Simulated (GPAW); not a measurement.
## N K-edge XANES of Nb2N (P-3m1)

Aim: the near-edge shape at the N K edge of Nb2N (P-3m1), and what the core hole does to it.

Program: GPAW 26.7.0. Level of theory: X-ray absorption from dipole matrix elements to empty bands, plane-wave PAW LDA. Results are calculated unless marked as measured.

## 1. The starting structure

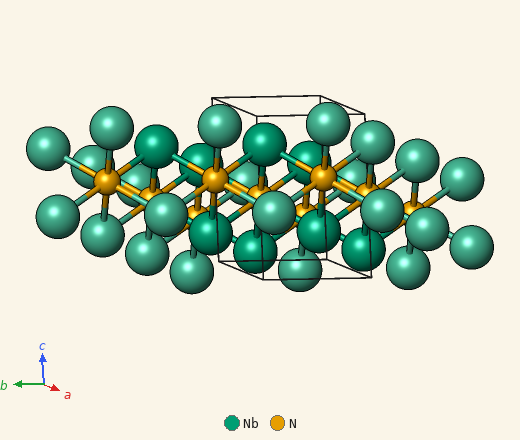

The cell as given, from a free direction (niobium teal, nitrogen orange). 2×2×1 cells are drawn. Some periodic images of atoms are drawn too.

Structure file:

```xyz
3
Lattice="3.1574 0.0000 0.0000 -1.5787 2.7344 0.0000 0.0000 0.0000 4.8567" Properties=species:S:1:pos:R:3 pbc="T T T"
Nb    0.0000    1.8229    3.6308
Nb    1.5787    0.9115    1.2259
N     0.0000    0.0000    2.4283
```

## 2. Ground state of the crystal

The ground state comes first: it tells whether the system has a gap, which decides how the excited electron is treated.

Contents of scf.py:

```python
import numpy as np
from ase import Atoms
from ase.parallel import parprint, paropen
from gpaw import GPAW, PW, FermiDirac, Mixer, MixerDif, setup_paths
from gpaw.test import gen
setup_paths.insert(0, '.')
gen('N', name='nch1s', xcname='LDA', corehole=(1, 0, 0), write_xml=True)
from gpaw.mpi import world
world.barrier()

atoms = Atoms('Nb2N',
    cell=[[3.15742006, 0, 0],
     [-1.57871003, 2.73440598, 0],
     [0, 0, 4.856693]],
    scaled_positions=[[0.33333333, 0.66666667, 0.74758],
     [0.66666667, 0.33333333, 0.25242],
     [0, 0, 0.5]],
    pbc=True)
atoms.calc = calc = GPAW(legacy_gpaw=True, mode=PW(500, force_complex_dtype=True), xc='LDA', setups={2: 'nch1s'},
    kpts={'size': (9, 9, 5), 'gamma': True}, occupations=FermiDirac(0.05),
    charge=0, mixer=Mixer(0.1, 5, 50), maxiter=150,
    convergence={'density': 0.0001, 'eigenstates': 1e-6}, txt='scf.txt')
energy = atoms.get_potential_energy() + calc.get_reference_energy()
ef = calc.get_fermi_level()
out = dict(energy=energy, fermi=ef, forces=atoms.get_forces().tolist())
parprint(f'all-electron energy {energy:.4f} eV, Fermi level {ef:.4f} eV')
ev = np.array([[calc.get_eigenvalues(k, s) for k in range(len(calc.get_ibz_k_points()))] for s in range(calc.get_number_of_spins())])
out['homo'], out['lumo'], out['counts'] = ev[ev < ef].max(), ev[ev > ef].min(), sorted(set((ev < ef).sum((0, 2)).tolist()))
out['filled'] = (ev[:, 0] < ef).sum(1).tolist()
import json
with paropen('out.json', 'w') as f:
    json.dump(out, f)
```

Launch:

```console
OMP_NUM_THREADS=1 mpirun -n 4 gpaw python scf.py
```

Numbers of over 12 decimals in the logs are rounded to 6 here.

Log:

```text
Input parameters:
  convergence: {density: 0.0001,
                eigenstates: 1e-06}
  kpts: {gamma: True,
         size: (9, 9, 5)}
  maxiter: 150
  mixer: {backend: pulay,
          beta: 0.1,
          method: separate,
          nmaxold: 5,
          weight: 50}
  mode: {ecut: 500.0,
         force_complex_dtype: True,
         name: pw}
  occupations: {fixmagmom: False,
                name: fermi-dirac,
                width: 0.05}
  setups: {2: nch1s}

Initialize ...

[... PAW data sets ...]

Reference energy: -209061.934561  # eV

Spin-paired calculation

[... convergence settings ...]
Symmetries present (total): 8
  [... symmetry matrices ...]

405 k-points: 9 x 9 x 5 Monkhorst-Pack grid
73 k-points in the irreducible part of the Brillouin zone
       k-points in crystal coordinates                weights
   0:     0.00000000    0.00000000    0.00000000          1/405
   1:     0.00000000    0.00000000    0.20000000          2/405
   2:     0.00000000    0.00000000    0.40000000          2/405
   3:     0.11111111    0.00000000   -0.40000000          6/405
   4:     0.11111111    0.00000000   -0.20000000          6/405
   5:     0.11111111    0.00000000    0.00000000          6/405
   6:     0.11111111    0.00000000    0.20000000          6/405
   7:     0.11111111    0.00000000    0.40000000          6/405
   8:     0.11111111    0.11111111    0.00000000          6/405
   9:     0.11111111    0.11111111    0.20000000          8/405
          ...
  72:     0.44444444    0.44444444    0.40000000          4/405

Wave functions: Plane wave expansion
  Cutoff energy: 500.000 eV
  Number of coefficients (min, max): 1038, 1085
  Pulay-stress correction: 0.000000 eV/Ang^3 (de/decut=0.000000)
  Using FFTW library
  Wavefunction extrapolation:
    Improved wavefunction reuse through dual PAW basis

Occupation numbers: Fermi-Dirac:
  width: 0.0500  # eV

Eigensolver
   Davidson(niter=2)

Densities:
  Coarse grid: 18*18*27 grid
  Fine grid: 36*36*54 grid
  Total Charge: 0.000000

Density mixing:
  Method: separate
  Backend: pulay
  Linear mixing parameter: 0.1
  old densities: 5
  Width of damping distribution: 1.1
  Damping of long wavelength oscillations: 50

[... Hamiltonian set-up ...]
Number of atoms: 3
Number of atomic orbitals: 30
Number of bands in calculation: 23
Number of valence electrons: 31
Bands to converge: occupied

... initialized

Initializing position-dependent things.

Density initialized from atomic densities
Creating initial wave functions:
  23 bands from LCAO basis set

         Nb

       N
            Nb

Atomic positions and initial magnetic moments

Positions:
   0 Nb    -0.000000    1.822937    3.630767    ( 0.0000,  0.0000,  0.0000)
   1 Nb     1.578710    0.911469    1.225926    ( 0.0000,  0.0000,  0.0000)
   2 N      0.000000    0.000000    2.428346    ( 0.0000,  0.0000,  0.0000)

Unit cell:
           periodic     x           y           z      points  spacing
  1. axis:    yes    3.157420    0.000000    0.000000    18     0.1519
  2. axis:    yes   -1.578710    2.734406    0.000000    18     0.1519
  3. axis:    yes    0.000000    0.000000    4.856693    27     0.1799

  Lengths:   3.157420   3.157420   4.856693
  Angles:   90.000000  90.000000 120.000000

Effective grid spacing dv^(1/3) = 0.1686

iter:   1   -37.817374
iter:   2   -36.063589   -0.94  -1.00
iter:   3   -34.598496   -0.73  -1.11
iter:   4   -34.507234   -1.73  -1.38
iter:   5   -34.364805   -1.48  -1.47
iter:   6   -34.394430   -1.79  -1.87
iter:   7   -34.365206   -2.16  -2.25
iter:   8   -34.362392   -2.40  -2.27
iter:   9   -34.352562c  -3.10  -2.48
iter:  10   -34.352562c  -4.09  -3.38
iter:  11   -34.352546c  -5.61  -3.49
iter:  12   -34.352590c  -5.05  -3.60
iter:  13   -34.352543c  -5.30  -3.56
iter:  14   -34.352548c  -6.40c -4.21c

Converged after 14 iterations.

Dipole moment: (-0.000000, 0.000000, 0.000000) |e|*Ang

Energy contributions relative to reference atoms: (reference = -209061.934561)

Kinetic:         -3.616513
Potential:       -8.319937
External:        +0.000000
XC:             -22.103777
Entropy (-ST):   -0.014830
Local:           -0.304906
SIC:             +0.000000
--------------------------
Free energy:    -34.359963
Extrapolated:   -34.352548

Showing only first 2 kpts
 Kpt  Band  Eigenvalues  Occupancy
  0    13     11.47411    1.99979
  0    14     11.55670    1.99890
  0    15     11.58524    1.99805
  0    16     11.93975    0.92071

  1    13     11.00966    2.00000
  1    14     11.21151    2.00000
  1    15     11.23255    2.00000
  1    16     12.34647    0.00050

Fermi level: 11.93180

No gap
No difference between direct/indirect transitions

Forces in eV/Ang:
  0 Nb   -0.00000    0.29358   -0.79783
  1 Nb   -0.00000   -0.29358    0.79783
  2 N     0.00000    0.00000    0.00000
Scalar-relativistic atomic LDA calculation for N (Nitrogen, Z=7)
Core hole in 1s state (1s occupation: 2.0)
300 radial gridpoints.
|------------------------------------------------|
|------------------------------------------------|
[... the atom generator's iteration count ...]

Energy contributions:
-------------------------
Kinetic:      +53.816217
XC:            -6.142385
Potential:   -101.727472
-------------------------
Total:        -54.053639

state      eigenvalue         ekin         rmax
-----------------------------------------------
1s^2.0 :   -14.019608    21.782698        0.149
2s^2.0 :    -0.676924     2.368146        1.016
2p^3.0 :    -0.265967     1.838177        0.965
-----------------------------------------------
(units: Bohr and Hartree)

Generating PAW setup
Kinetic energy of the core from tauc = 43.592016
Cutoffs:
rc(s)=1.140
rc(p)=1.000
rc(d)=1.090
rc(vbar)=1.120
rc(comp)=1.090
rc(nct)=1.140

Kinetic energy of the core states: 43.565395
Charge: 0.0
Core electrons: 2.0
Valence electrons: 5.0
Pseudo-core charge: 0.013034
Shape function alpha=8.417
Pseudo-electron charge 5.012684
state    eigenvalue         norm
--------------------------------
2s(2) :    -0.676924     1.071713
*s    :     0.323076
2p(3) :    -0.265967     0.952074
*p    :     0.734033
*d    :     0.000000
--------------------------------

Diagonalizing with gridspacing h=0.050

state   all-electron     PAW
-------------------------------
2s:      -0.676924    -0.677975
2p:      -0.265967    -0.268121
*d:                    0.048644
*f:                    0.076426
-------------------------------
all-electron energy -209096.2871 eV, Fermi level 11.9318 eV
```

Wall time 14 s (4 MPI ranks of Intel Xeon Platinum 8488C (Sapphire Rapids), shared host); peak memory 0.18 GiB.

The mesh shows no gap, so the system is treated as a metal and the core electron is put at the Fermi level (neutral cell).

## 3. Spectrum without a core hole, N atom 3

This cheap baseline ignores the attraction of the hole: it shows the absorber's empty states as they are in the ground state. The data set with a hole of occupation 0 only carries the core orbital.

The absorber has 6 Nb at 2.18 Å (octahedral, site symmetry -3m).

Contents of xas.py:

```python
import numpy as np
from ase import Atoms
from ase.parallel import parprint, paropen
from gpaw import GPAW, PW, FermiDirac, Mixer, MixerDif, setup_paths
from gpaw.test import gen
setup_paths.insert(0, '.')
gen('N', name='nch1s', xcname='LDA', corehole=(1, 0, 0), write_xml=True)
from gpaw.mpi import world
world.barrier()

atoms = Atoms('Nb2N',
    cell=[[3.15742006, 0, 0],
     [-1.57871003, 2.73440598, 0],
     [0, 0, 4.856693]],
    scaled_positions=[[0.33333333, 0.66666667, 0.74758],
     [0.66666667, 0.33333333, 0.25242],
     [0, 0, 0.5]],
    pbc=True)
atoms.calc = calc = GPAW(legacy_gpaw=True, mode=PW(500, force_complex_dtype=True), xc='LDA', setups={2: 'nch1s'},
    kpts={'size': (12, 12, 7), 'gamma': True}, occupations=FermiDirac(0.1),
    charge=0, mixer=Mixer(0.1, 5, 50), maxiter=150,
    convergence={'density': 0.0001, 'eigenstates': 1e-6}, txt='scf.txt')
energy = atoms.get_potential_energy() + calc.get_reference_energy()
ef = calc.get_fermi_level()
out = dict(energy=energy, fermi=ef, forces=atoms.get_forces().tolist())
parprint(f'all-electron energy {energy:.4f} eV, Fermi level {ef:.4f} eV')
ev = np.array([[calc.get_eigenvalues(k, s) for k in range(len(calc.get_ibz_k_points()))] for s in range(calc.get_number_of_spins())])
out['homo'], out['lumo'], out['counts'] = ev[ev < ef].max(), ev[ev > ef].min(), sorted(set((ev < ef).sum((0, 2)).tolist()))
out['filled'] = (ev[:, 0] < ef).sum(1).tolist()

from ase.units import Ha
from gpaw.xas import dipole_matrix_elements
nb = int(calc.get_number_of_electrons() / 2) + 38
top = nb
nscf = calc.fixed_density(kpts={'size': (7, 7, 4), 'gamma': True},
    convergence={'eigenstates': 1.0}, txt='nscf.txt')
nscf.diagonalize_full_hamiltonian(nbands=nb)
cell = atoms.cell.array
ops = [cell.T @ U.T @ np.linalg.inv(cell.T) for U in nscf.wfs.kd.symmetry.op_scc]
E = np.arange(-25, 34, 0.1)
fwhm = np.interp(E, [4, 25], [0.9, 3.5])
Y, X, zero, highest = 0, 0, 1e9, 1e9
for spin in range(nscf.get_number_of_spins()):
    wfs = nscf.wfs
    mine = wfs.bd.get_slice()  # this rank's bands
    A = dipole_matrix_elements(wfs.setups[2])
    eps = np.zeros((wfs.kd.nibzkpts, nb))
    d = np.zeros((3, A.shape[1], wfs.kd.nibzkpts, nb), complex)
    for kpt in wfs.kpt_u:
        if kpt.s == spin and 2 in kpt.P_ani:
            eps[kpt.k, mine] = kpt.eps_n * Ha
            d[:, :, kpt.k, mine] = (kpt.weight * wfs.nspins / 2) ** 0.5 * np.inner(A, kpt.P_ani[2])
    world.sum(eps)
    world.sum(d)
    T = np.einsum('amkn,bmkn->abkn', d, d.conj()).real
    T = sum(np.einsum('ai,ijkn,bj->abkn', R, T, R) for R in ops) / len(ops)
    empty = eps > ef
    zero, highest = min(zero, eps[empty].min()), min(highest, eps[:, top - 1].min())
    lines = [(eps, T, empty)] if spin == 0 else lines + [(eps, T, empty)]
for eps, T, empty in lines:
    f = np.einsum('aakn->akn', T).reshape(3, -1)
    x = eps.ravel() - zero
    w = np.interp(x, E, fwhm) / 2.35482
    g = np.exp(-0.5 * ((E[:, None] - x) / w) ** 2) / (w * (2 * np.pi) ** 0.5)
    Y = Y + (f * empty.ravel()) @ g.T
    X = X + (f * ~empty.ravel()) @ g.T
out.update(E=E.round(2).tolist(), xas=Y.tolist(), xes=X.tolist(), zero=zero, valid=highest - zero, nk=len(eps), nb=nb)
for i in range(0, len(E), 10):
    parprint(f'{E[i]:7.2f}', *(f'{v:10.3e}' for v in Y[:, i]))
import json
with paropen('out.json', 'w') as f:
    json.dump(out, f)
```

Launch:

```console
OMP_NUM_THREADS=1 mpirun -n 4 gpaw python xas.py
```

Log:

```text
Input parameters:
  convergence: {density: 0.0001,
                eigenstates: 1e-06}
  kpts: {gamma: True,
         size: (12, 12, 7)}
  maxiter: 150
  mixer: {backend: pulay,
          beta: 0.1,
          method: separate,
          nmaxold: 5,
          weight: 50}
  mode: {ecut: 500.0,
         force_complex_dtype: True,
         name: pw}
  occupations: {fixmagmom: False,
                name: fermi-dirac,
[...]
*p    :     0.734033
*d    :     0.000000
--------------------------------

Diagonalizing with gridspacing h=0.050

state   all-electron     PAW
-------------------------------
2s:      -0.676924    -0.677975
2p:      -0.265967    -0.268121
*d:                    0.048644
*f:                    0.076426
-------------------------------
all-electron energy -209096.2932 eV, Fermi level 11.8931 eV
[...]
32.00  1.037e-04  9.672e-05  1.127e-04
  33.00  9.744e-05  9.134e-05  1.268e-04
[key lines of the parts left out:]
Converged after 14 iterations.
Dipole moment: (-0.000000, 0.000000, 0.000000) |e|*Ang
Free energy:    -34.378422
Fermi level: 11.89312
```

The job ended after 43 s (4 MPI ranks; peak memory 0.35 GiB).

The N K spectrum, N atom 3, no core hole (energy from the lowest empty level; intensity scaled to a mean of 1 over the first 20 eV; polarised curves are means over the symmetry-equivalent atoms):

```csv
E (eV),isotropic,ε ⊥ c,ε ∥ c
-2.0,0.00,0.00,0.00
-0.5,0.06,0.06,0.04
1.0,1.36,1.38,1.34
2.5,1.75,1.52,2.21
4.0,1.99,1.66,2.65
5.5,1.77,2.12,1.06
7.0,0.70,0.75,0.60
8.5,0.68,0.54,0.97
10.0,0.91,0.77,1.19
11.5,0.94,1.04,0.75
13.0,0.78,0.98,0.39
14.5,0.79,0.84,0.68
16.0,0.67,0.63,0.74
17.5,0.57,0.53,0.66
19.0,0.43,0.38,0.52
20.5,0.47,0.38,0.65
22.0,0.58,0.47,0.79
23.5,0.61,0.54,0.76
25.0,0.62,0.61,0.64
26.5,0.67,0.75,0.50
28.0,0.71,0.86,0.41
29.5,0.70,0.83,0.45
31.0,0.65,0.69,0.58
```

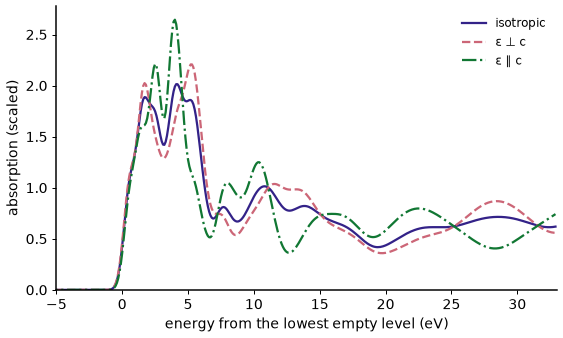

The N K edge, N atom 3, no core hole: main maxima at 1.7, 4.1 and 10.8 eV.

Main maxima below 24 eV (height): 1.7 eV (1.89), 4.1 eV (2.01), 7.7 eV (0.81), 10.8 eV (1.01) and 13.8 eV (0.82). A K edge sees empty p states; the first features are N p mixed into the empty d states of the Nb neighbours, and the broad ones above probably into the cations' higher empty bands.

The same matrix elements for filled bands give the N K emission of N atom 3 (ground-state approximation; energy from the lowest empty level, largest value 1):

```
E (eV)  emission
 -24.0      0.00
 -22.5      0.00
 -21.0      0.00
 -19.5      0.00
 -18.0      0.00
 -16.5      0.00
 -15.0      0.00
 -13.5      0.00
 -12.0      0.00
 -10.5      0.00
  -9.0      0.00
  -7.5      0.17
  -6.0      1.00
  -4.5      0.00
  -3.0      0.02
  -1.5      0.07
   0.0      0.01
   1.5      0.00
   3.0      0.00
```

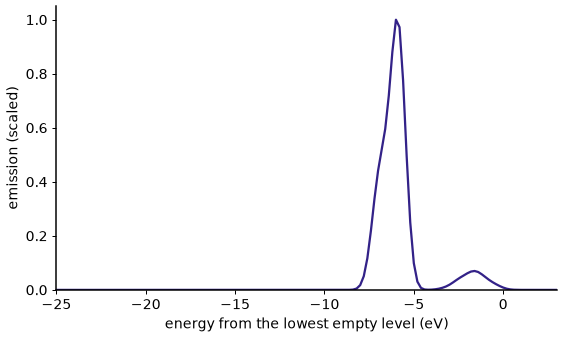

X-ray emission from the filled bands.

Emission maxima: -6.0 eV (1.00) and -1.6 eV (0.07).

## 4. Reference energy of the supercell

The photon energy needs a difference of total energies, so the cell and mesh of the coming hole run are first run without a hole.

Edit scf.py of step 2 so:

```diff
@@ -10,12 +10,33 @@
 
-atoms = Atoms('Nb2N',
-    cell=[[3.15742006, 0, 0],
-     [-1.57871003, 2.73440598, 0],
-     [0, 0, 4.856693]],
-    scaled_positions=[[0.33333333, 0.66666667, 0.74758],
-     [0.66666667, 0.33333333, 0.25242],
-     [0, 0, 0.5]],
+atoms = Atoms('Nb16N8',
+    cell=[[-4.73613009, -2.73440598, -4.856693],
+     [4.73613009, 2.73440598, -4.856693],
+     [3.15742006, -5.46881197, -4.856693]],
+    scaled_positions=[[0.66787667, 0.83454333, 0.75],
+     [0.16787667, 0.33454333, 0.75],
+     [0.91787667, 0.08454333, 0.25],
+     [0.79287667, 0.45954333, 0],
+     [0.29287667, 0.95954333, 0],
+     [0.41787667, 0.58454333, 0.25],
+     [0.04287667, 0.70954333, 0.5],
+     [0.54287667, 0.20954333, 0.5],
+     [0.70712333, 0.04045667, 0],
+     [0.20712333, 0.54045667, 0],
+     [0.95712333, 0.29045667, 0.5],
+     [0.83212333, 0.66545667, 0.25],
+     [0.33212333, 0.16545667, 0.25],
+     [0.45712333, 0.79045667, 0.5],
+     [0.08212333, 0.91545667, 0.75],
+     [0.58212333, 0.41545667, 0.75],
+     [0.75, 0.75, 0],
+     [0.25, 0.25, 0],
+     [0, 0, 0.5],
+     [0.875, 0.375, 0.25],
+     [0.375, 0.875, 0.25],
+     [0.5, 0.5, 0.5],
+     [0.125, 0.625, 0.75],
+     [0.625, 0.125, 0.75]],
     pbc=True)
-atoms.calc = calc = GPAW(legacy_gpaw=True, mode=PW(500, force_complex_dtype=True), xc='LDA', setups={2: 'nch1s'},
-    kpts={'size': (9, 9, 5), 'gamma': True}, occupations=FermiDirac(0.05),
+atoms.calc = calc = GPAW(legacy_gpaw=True, mode=PW(500, force_complex_dtype=True), xc='LDA', setups={16: 'nch1s'},
+    kpts={'size': (3, 3, 3), 'gamma': True}, occupations=FermiDirac(0.1),
     charge=0, mixer=Mixer(0.1, 5, 50), maxiter=150,
```

Launch:

```console
OMP_NUM_THREADS=1 mpirun -n 4 gpaw python scf.py
```

Log:

```text
Input parameters:
  convergence: {density: 0.0001,
                eigenstates: 1e-06}
  kpts: {gamma: True,
         size: (3, 3, 3)}
  maxiter: 150
  mixer: {backend: pulay,
          beta: 0.1,
          method: separate,
          nmaxold: 5,
          weight: 50}
  mode: {ecut: 500.0,
         force_complex_dtype: True,
         name: pw}
  occupations: {fixmagmom: False,
                name: fermi-dirac,
[...]
<dir> UserWarning: Initial realspace grid (40,40,42) inconsistent with symmetries.
  warnings.warn(
<dir> UserWarning: Using symmetrized grid: (42,42,42).

  warnings.warn('Using symmetrized grid: ({},{},{}).\n'.format(*N_c))
<dir> UserWarning: Initial realspace grid (40,40,42) inconsistent with symmetries.
  warnings.warn(
<dir> UserWarning: Using symmetrized grid: (42,42,42).

  warnings.warn('Using symmetrized grid: ({},{},{}).\n'.format(*N_c))
all-electron energy -1672770.0918 eV, Fermi level 11.8637 eV
[key lines of the parts left out:]
Converged after 20 iterations.
Dipole moment: (0.000000, 0.000000, 0.000000) |e|*Ang
Free energy:   -274.806163
Fermi level: 11.86373
```

Run time: 2.5 min. Hardware: 4 MPI ranks; peak memory 0.44 GiB; 9.9 min of CPU time.

Reference energy: -1672770.092 eV with the cores included.

(Continued in part 2 of 3.)

[Banner, clock and machine lines of the logs are left out without a mark of their own.]

[Logs are printed without paths, hosts, clocks, repeated set-up lines and the standing remarks that a program may print on its own settings, such as how far it seeks lower states.]

[Hosts, paths, dates, database ids (printed as entryN), source tags and the programs' standing remarks are cut or masked in the printed files.]

[Lists of maxima count a maximum above −3 eV only where it reaches 4 % of the highest in the window and stands out from its surroundings by 2 % of it (1.5 % where it reaches 55 %); shoulders and weaker maxima are passed over, and of the rest the first, up to two pre-edge ones and the few strongest are named.]
